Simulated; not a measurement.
# PbI₂: valence photoemission at five photon energies

PbI₂ (space group P3̄m1, No. 164); a = 4.555 Å and c = 6.977 Å. A PBEsol calculation by the program (a plane-wave cutoff of 420 eV and 6 × 6 × 4 k-points); the density of states was taken on 12 × 12 × 6 k-points. Each shell's density of states is weighted with its atomic cross section and broadened (Gaussian of 0.6 eV, Lorentzian of 0.2 eV growing by 0.05 eV per eV of depth).

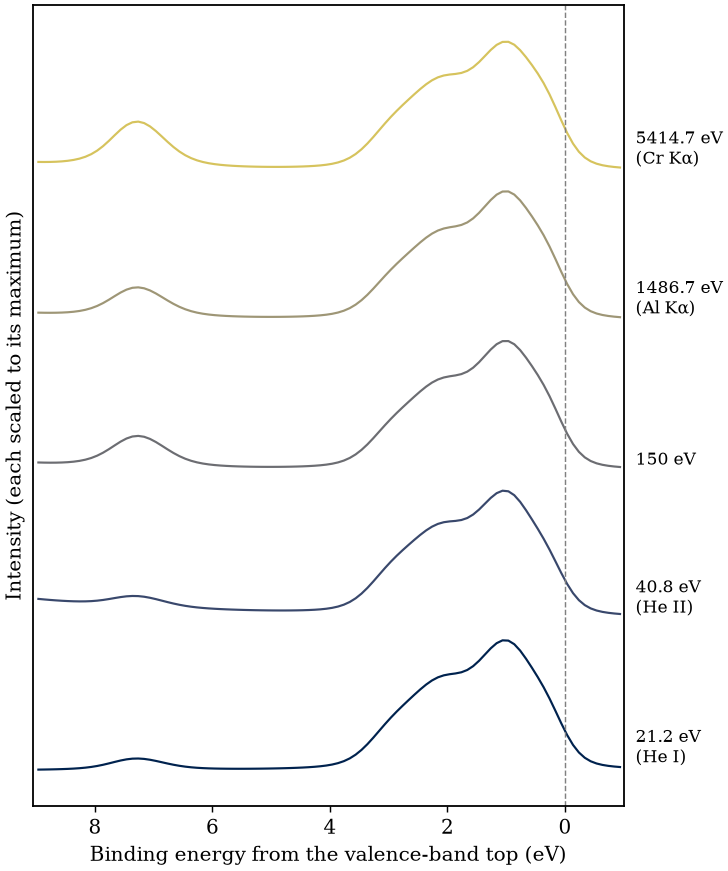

Shares of the plotted intensity:

| photon energy | I 5p (%) | Pb 5d (%) | Pb 6s (%) | Pb 6p (%) |
| --- | --- | --- | --- | --- |
| 21.2 eV (He I) | 92 | 0 | 2 | 6 |
| 40.8 eV (He II) | 67 | 23 | 2 | 8 |
| 150 eV | 79 | 4 | 9 | 4 |
| 1486.7 eV (Al Kα) | 78 | 6 | 9 | 4 |
| 5414.7 eV (Cr Kα) | 71 | 4 | 14 | 6 |

The strongest peak in the plot stays near 1.0 eV at every photon energy. Pb 6s gives 2 % of the plotted intensity at 21.2 eV and 14 % at 5414.7 eV. Other strong lines lie outside the plot: I 5s at 11.6 eV (with 150, 1486.7 and 5414.7 eV photons) and Pb 5d at 16.1 eV (with 40.8, 150, 1486.7 and 5414.7 eV photons). Measured levels of such inner shells lie deeper. Spin–orbit coupling, left out here, splits the Pb 5d line. With the lifetime broadening chosen here, their tails reach into the plot and count in the shares.

Kohn–Sham levels stand in for ionisation energies here, which is an approximation. Spin–orbit coupling is left out. It splits the 6p states of Pb by over 1 eV, so the real states there look different. The Pb 5d level splits in two as well.

Cost of the run (SCF, fields at the nuclei and DOS, PBEsol, PbI2, 3 atoms, k-mesh 6×6×4, cutoff 420 eV, dense mesh 12×12×6): 3.7 s of wall time on 4 threads of Intel Xeon 6975P-C (Granite Rapids), shared host.
